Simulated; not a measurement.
# KCl: how the functional changes the phonons

Sylvite (KCl), cubic, space group Fm3̄m (No. 225). Each set was computed at the lattice constants that its functional gives at zero pressure. Both runs share their settings: phonons by linear response on a 4 × 4 × 4 mesh of wavevectors (a plane-wave cutoff of 420 eV and 8 × 8 × 8 k-points).

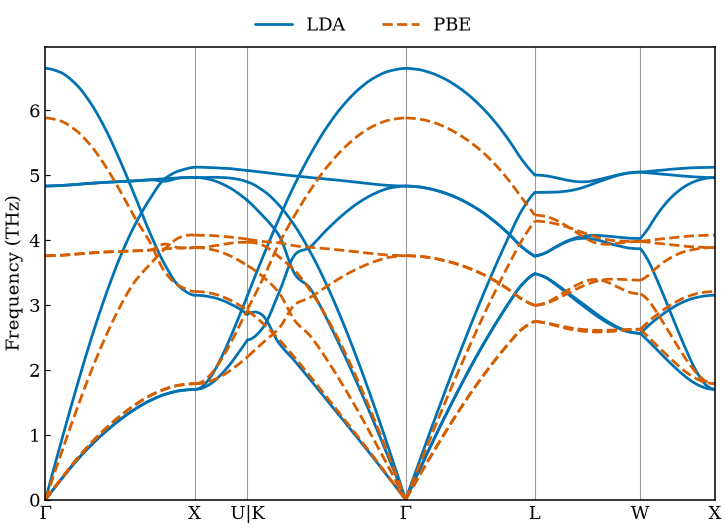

| functional | lattice constants | highest frequency on the path |
| --- | --- | --- |
| LDA | a = 6.077 Å | 6.65 THz |
| PBE | a = 6.382 Å | 5.88 THz |

LDA has the smaller cell and the higher top frequency, PBE the larger cell and the lower: 15.8 % more volume goes with a top frequency 11.5 % lower. At X the lowest branch lies at 1.70 THz (LDA) and 1.79 THz (PBE).

Run times and hardware (DFPT phonons, KCl, 2 atoms, k-mesh 8×8×8, cutoff 420 eV, q-mesh 4×4×4), on shared hosts:

| level | hardware | wall time |
| --- | --- | --- |
| LDA | 4 threads of Arm Neoverse V2 | 49 s |
| PBE | 4 threads of Arm Neoverse V1 | 74 s |
